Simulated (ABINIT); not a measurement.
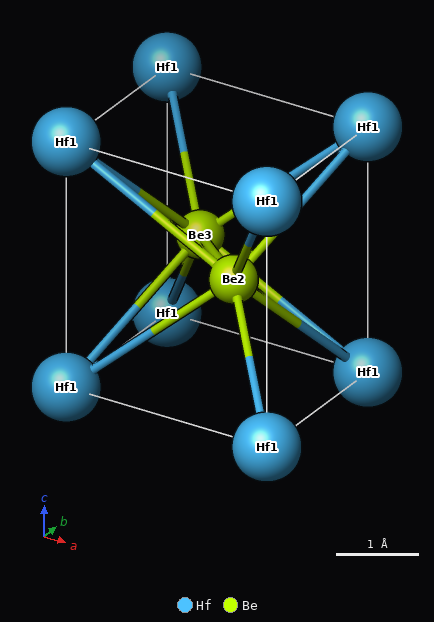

Fig. 1: The structure as given in the input (ball-and-stick view of the cell of the calculation, seen slightly off an axis; atoms are numbered from 1 in the order of the input). An atom can appear more than once, as a periodic image.

# Positron calculation, with input and output: HfBe₂ (part 1 of 2)

- system: HfBe₂ (P6/mmm, 3 atoms in the cell)
- method: Kohn-Sham DFT of a periodic cell, PBEsol, JTH PAW PBE v2.0, no spin polarisation (ABINIT 10.8.3)

The structure derives from a Materials Project entry.

The input
```
ndtset 2

pp_dirpath "./"
pseudos "Hf.GGA_PBE-JTH.xml, Be.GGA_PBE-JTH.xml"

acell 3*1.0 Angstrom
rprim
     3.7747593900     0.0000000000     0.0000000000
    -1.8873796900     3.2690375200     0.0000000000
     0.0000000000     0.0000000000     3.1234519900
ntypat 2
znucl 72 4
natom 3
typat 1 2 2
chkprim 0
chksymtnons 0
tolsym 1.0e-6
xred
            0.0            0.0            0.0
            2/3            1/3            1/2
            1/3            2/3            1/2

ecut 517.016339 eV
pawecutdg 38.0
ecutsm 0.5

ixc -116133

nstep 80

iomode 3
prteig 0
prtebands 0
prtwf 0

kptopt1 1
ngkpt1 6 6 6
nshiftk1 1
shiftk1 0.0 0.0 0.0
nband1 14
occopt1 3
tsmear1 0.00734986
tolvrs1 1.0e-10
prtden1 1

positron2 1
ixcpositron2 11
getden2 1
kptopt2 0
nkpt2 1
kpt2 0.0 0.0 0.0
nband2 1
occopt2 2
occ2 1.0
posocc2 1.0
toldfe2 1.0e-7
nline2 10
nnsclo2 2
optforces2 0
optstress2 0
prtden2 0
```

Hardware: 1 thread of Arm Neoverse V1, 24 GiB of memory available, shared host.

Run as:
```bash
abinit run.abi > log 2>&1
```

The program's output
```
.Version 10.8.3 of ABINIT
 DATASET    1 : space group P6/m m m (#191); Bravais hP (primitive hexag.)
================================================================================
 Values of the parameters that define the memory need for DATASET  1.
     intxc =       0    ionmov =       0      iscf =      17    lmnmax =      18
     lnmax =       6     mgfft =      30  mpssoang =       3    mqgrid =    3001
     natom =       3  nloc_mem =       2    nspden =       1   nspinor =       1
    nsppol =       1      nsym =      24    n1xccc =       1    ntypat =       2
    occopt =       3   xclevel =       2
       mpw =        1047          nfft =       21600          nkpt =          28
 PAW method is used; the additional fine FFT grid is defined by:
   mgfftf=        40    nfftf =     57600
================================================================================
================================================================================

 DATASET    2 : space group P6/m m m (#191); Bravais hP (primitive hexag.)
================================================================================
 Values of the parameters that define the memory need for DATASET  2.
     intxc =       0    ionmov =       0      iscf =      17    lmnmax =      18
     lnmax =       6     mgfft =      30  mpssoang =       3    mqgrid =    3001
     natom =       3  nloc_mem =       2    nspden =       1   nspinor =       1
    nsppol =       1      nsym =      24    n1xccc =       1    ntypat =       2
    occopt =       2   xclevel =       2
       mpw =         507          nfft =       21600          nkpt =           1
 PAW method is used; the additional fine FFT grid is defined by:
   mgfftf=        40    nfftf =     57600
================================================================================
================================================================================

--------------------------------------------------------------------------------
------------- Echo of variables that govern the present computation ------------
--------------------------------------------------------------------------------
 -outvars: echo values of preprocessed input variables --------
            acell      1.8897261259E+00  1.8897261259E+00  1.8897261259E+00 Bohr
              amu      1.78490000E+02  9.01218200E+00
          chkprim           0
      chksymtnons           0
             ecut      1.90000000E+01 Hartree
           ecutsm      5.00000000E-01 Hartree
           getden1          0
           getden2          1
              ixc     -116133
      ixcpositron1          1
      ixcpositron2         11
           jdtset        1    2
           kptopt1          1
           kptopt2          0
         kptrlatt        6    0    0      0    6    0      0    0    6
          kptrlen1     3.54148130E+01
          kptrlen2     3.00000000E+01
            natom           3
            nband1         14
            nband2          1
           ndtset           2
            ngfft          30      30      24
          ngfftdg          40      40      36
             nkpt1         28
             nkpt2          1
            nline1          4
            nline2         10
           nnsclo1          0
           nnsclo2          2
            nstep          80
             nsym          24
           ntypat           2
           occopt1          3
           occopt2          2
        optforces1          2
        optforces2          0
        optstress1          1
        optstress2          0
        pawecutdg      3.80000000E+01 Hartree
         positron1          0
         positron2          1
           prtden1          1
           prtden2          0
        prtebands           0
           prteig           0
            prtwf           0
            rprim      3.7747593900E+00  0.0000000000E+00  0.0000000000E+00
                      -1.8873796900E+00  3.2690375200E+00  0.0000000000E+00
                       0.0000000000E+00  0.0000000000E+00  3.1234519900E+00
           shiftk1     0.00000000E+00  0.00000000E+00  0.00000000E+00
           shiftk2     5.00000000E-01  5.00000000E-01  5.00000000E-01
          spgroup         191
           toldfe1     0.00000000E+00 Hartree
           toldfe2     1.00000000E-07 Hartree
           tolsym      1.00000000E-06
           tolvrs1     1.00000000E-10
           tolvrs2     0.00000000E+00
           tsmear1     7.34986000E-03 Hartree
           tsmear2     1.00000000E-02 Hartree
            typat      1  2  2
           useylm           1
           xangst      0.0000000000E+00  0.0000000000E+00  0.0000000000E+00
                       1.8873796967E+00  1.0896791733E+00  1.5617259950E+00
                       3.3333331278E-09  2.1793583467E+00  1.5617259950E+00
            xcart      0.0000000000E+00  0.0000000000E+00  0.0000000000E+00
                       3.5666307223E+00  2.0591952027E+00  2.9512344143E+00
                       6.2990866979E-09  4.1183904054E+00  2.9512344143E+00
             xred      0.0000000000E+00  0.0000000000E+00  0.0000000000E+00
                       6.6666666667E-01  3.3333333333E-01  5.0000000000E-01
                       3.3333333333E-01  6.6666666667E-01  5.0000000000E-01
            znucl       72.00000    4.00000

================================================================================

 chkinp: Checking input parameters for consistency, jdtset=   1.

 chkinp: Checking input parameters for consistency, jdtset=   2.

================================================================================
== DATASET  1 ==================================================================

--- !DatasetInfo
iteration_state: {dtset: 1, }
dimensions: {natom: 3, nkpt: 28, mband: 14, nsppol: 1, nspinor: 1, nspden: 1, mpw: 1047, }
cutoff_energies: {ecut:  19.0, pawecutdg:  38.0, }
electrons: {nelect:   2.00000000E+01, charge:   0.00000000E+00, occopt:   3.00000000E+00, tsmear:   7.34986000E-03, }
meta: {optdriver: 0, ionmov: 0, optcell: 0, iscf: 17, paral_kgb: 0, }
...

 Real(R)+Recip(G) space primitive vectors, cartesian coordinates (Bohr,Bohr^-1):
 R(1)=  7.1332614  0.0000000  0.0000000  G(1)=  0.1401883  0.0809378  0.0000000
 R(2)= -3.5666307  6.1775856  0.0000000  G(2)=  0.0000000  0.1618755  0.0000000
 R(3)=  0.0000000  0.0000000  5.9024688  G(3)=  0.0000000  0.0000000  0.1694206
 Unit cell volume ucvol=  2.6010016E+02 bohr^3
 Angles (23,13,12)=  9.00000000E+01  9.00000000E+01  1.20000000E+02 degrees

 Coarse grid specifications (used for wave-functions):

 getcut: wavevector=  0.0000  0.0000  0.0000  ngfft=  30  30  24
         ecut(hartree)=     19.000   => boxcut(ratio)=   2.07222

 Fine grid specifications (used for densities):

 getcut: wavevector=  0.0000  0.0000  0.0000  ngfft=  40  40  36
         ecut(hartree)=     38.000   => boxcut(ratio)=   2.02076

--- Pseudopotential description ------------------------------------------------
- pspini: atom type   1  psp file is ./Hf.GGA_PBE-JTH.xml
 Pseudopotential format is: paw10
 basis_size (lnmax)=  6 (lmn_size= 18), orbitals=   0   0   1   1   2   2
 Spheres core radius: rc_sph= 2.41119446
 Shapefunction is SIN type: shapef(r)=[sin(pi*r/rshp)/(pi*r/rshp)]**2
 Radius for shape functions =  2.41119446
 Compensation charge density is not taken into account in XC energy/potential

- pspini: atom type   2  psp file is ./Be.GGA_PBE-JTH.xml
 Pseudopotential format is: paw10
 basis_size (lnmax)=  4 (lmn_size=  8), orbitals=   0   0   1   1
 Spheres core radius: rc_sph= 1.60727588
 Shapefunction is SIN type: shapef(r)=[sin(pi*r/rshp)/(pi*r/rshp)]**2
 Radius for shape functions =  1.40108027
 Compensation charge density is not taken into account in XC energy/potential

   2.01692246E+03                                ecore*ucvol(ha*bohr**3)
--------------------------------------------------------------------------------

================================================================================

--- !BeginCycle
iteration_state: {dtset: 1, }
solver: {iscf: 17, nstep: 80, nline: 4, wfoptalg: 10, }
tolerances: {tolvrs: 1.00E-10, }
...

     iter   Etot(hartree)      deltaE(h)  residm     nres2
 ETOT  1  -78.342980265689    -7.834E+01 1.450E+01 2.389E+00
 ETOT  2  -79.474327222595    -1.131E+00 4.641E-02 5.095E-01
 ETOT  3  -79.470687039680     3.640E-03 2.678E-02 2.813E-02
 ETOT  4  -79.470855807877    -1.688E-04 2.639E-02 6.164E-03
 ETOT  5  -79.470826027234     2.978E-05 4.342E-03 8.625E-05
 ETOT  6  -79.470827970928    -1.944E-06 2.589E-03 1.701E-05
 ETOT  7  -79.470827885028     8.590E-08 8.480E-04 5.969E-07
 ETOT  8  -79.470827884990     3.796E-11 2.859E-04 1.169E-08
 ETOT  9  -79.470827885130    -1.399E-10 2.631E-04 8.627E-10
 ETOT 10  -79.470827885151    -2.174E-11 2.535E-04 3.806E-11

 At SCF step   10       nres2   =  3.81E-11 < tolvrs=  1.00E-10 =>converged.

 Cartesian components of stress tensor (hartree/bohr^3)
  sigma(1 1)= -2.96637088E-06  sigma(3 2)=  0.00000000E+00
  sigma(2 2)= -2.96628126E-06  sigma(3 1)=  0.00000000E+00
  sigma(3 3)= -3.65539514E-06  sigma(2 1)= -4.55947505E-11

--- !ResultsGS
iteration_state: {dtset: 1, }
comment   : Summary of ground state results
lattice_vectors:
- [  7.1332614,   0.0000000,   0.0000000, ]
- [ -3.5666307,   6.1775856,   0.0000000, ]
- [  0.0000000,   0.0000000,   5.9024688, ]
lattice_lengths: [   7.13326,    7.13326,    5.90247, ]
lattice_angles: [ 90.000,  90.000, 120.000, ] # degrees, (23, 13, 12)
lattice_volume:   2.6010016E+02
convergence: {deltae: -2.174E-11, res2:  3.806E-11, residm:  2.535E-04, diffor: null, }
etotal    :  -7.94708279E+01
entropy   :   0.00000000E+00
fermie    :   3.21487653E-02
cartesian_stress_tensor: # hartree/bohr^3
- [ -2.96637088E-06,  -4.55947505E-11,   0.00000000E+00, ]
- [ -4.55947505E-11,  -2.96628126E-06,   0.00000000E+00, ]
- [  0.00000000E+00,   0.00000000E+00,  -3.65539514E-06, ]
pressure_GPa:   9.4030E-02
xred      :
- [  0.0000E+00,   0.0000E+00,   0.0000E+00, Hf]
- [  6.6667E-01,   3.3333E-01,   5.0000E-01, Be]
- [  3.3333E-01,   6.6667E-01,   5.0000E-01, Be]
cartesian_forces: # hartree/bohr
- [  8.05285192E-28,   4.18438461E-27,  -0.00000000E+00, ]
- [ -8.85813712E-27,  -2.65011025E-26,  -0.00000000E+00, ]
- [  8.05285192E-27,   2.23167179E-26,  -0.00000000E+00, ]
force_length_stats: {min:   4.26116871E-27, max:   2.79423519E-26, mean:   1.86429013E-26, }
...

 Integrated electronic density in atomic spheres:
 ------------------------------------------------
 Atom  Sphere_radius  Integrated_density
    1        2.41119          9.49536504
    2        1.60728          2.60979492
    3        1.60728          2.60979492

================================================================================

 ----iterations are completed or convergence reached----

 Mean square residual over all n,k,spin=   14.195E-07; max=  25.349E-05
 reduced coordinates (array xred) for    3 atoms
       0.000000000000      0.000000000000      0.000000000000
       0.666666666667      0.333333333333      0.500000000000
       0.333333333333      0.666666666667      0.500000000000
 rms dE/dt=  6.5747E-26; max dE/dt=  1.5510E-25; dE/dt below (all hartree)
    1       0.000000000000      0.000000000000      0.000000000000
    2       0.000000000000      0.000000000000      0.000000000000
    3      -0.000000000000     -0.000000000000      0.000000000000
```
